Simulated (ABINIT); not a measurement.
# The band structure of K₂S

K₂S in the cubic space group Fm3̄m, a = 7.391 Å. The plot shows bands calculated in ABINIT with the PBE functional (a plane-wave cutoff of 898 eV). Dots are the computed points. Zero is the top of the valence band.

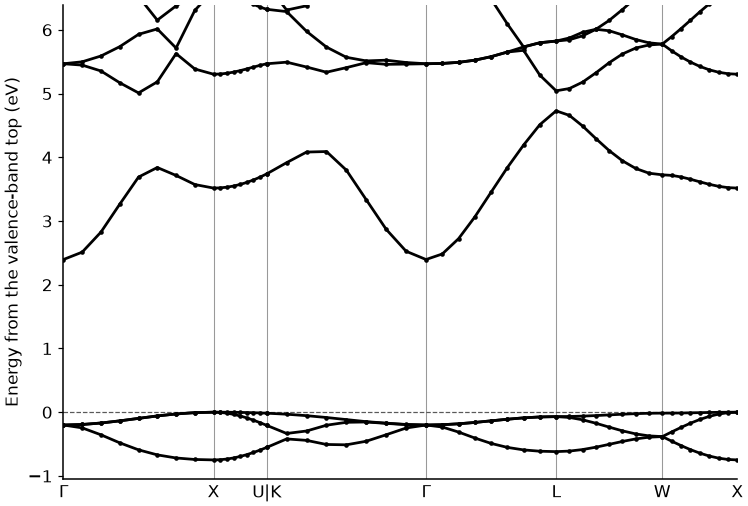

Along this path the valence-band top lies at X and the conduction-band bottom at Γ. The gap between them is 2.40 eV and indirect; the smallest vertical gap is 2.60 eV, at Γ. The top valence bands (3 of them) reach down to −0.7 eV. Gaps from PBE tend to fall short of measured ones, often by a third or more.

```
point  highest filled (eV)  lowest empty (eV)  difference (eV)
    Γ                −0.20               2.40             2.60
    X                 0.00               3.52             3.52
    U                −0.02               3.74             3.75
    K                −0.02               3.74             3.75
    L                −0.07               4.73             4.80
    W                −0.01               3.72             3.74
```

Measured cost of this study's runs, whether or not they are used above (ABINIT, PBE, K2S, 3 atoms, cutoff 33 Ha), all on 1 thread of Arm Neoverse V1, shared host:

| run | k-mesh | wall time |
| --- | --- | --- |
| SCF | 6×6×6 | 74 s |
| bands | – | 3 min |

Each time is that of one step. Some steps read the files of earlier runs, which need not all be listed here.
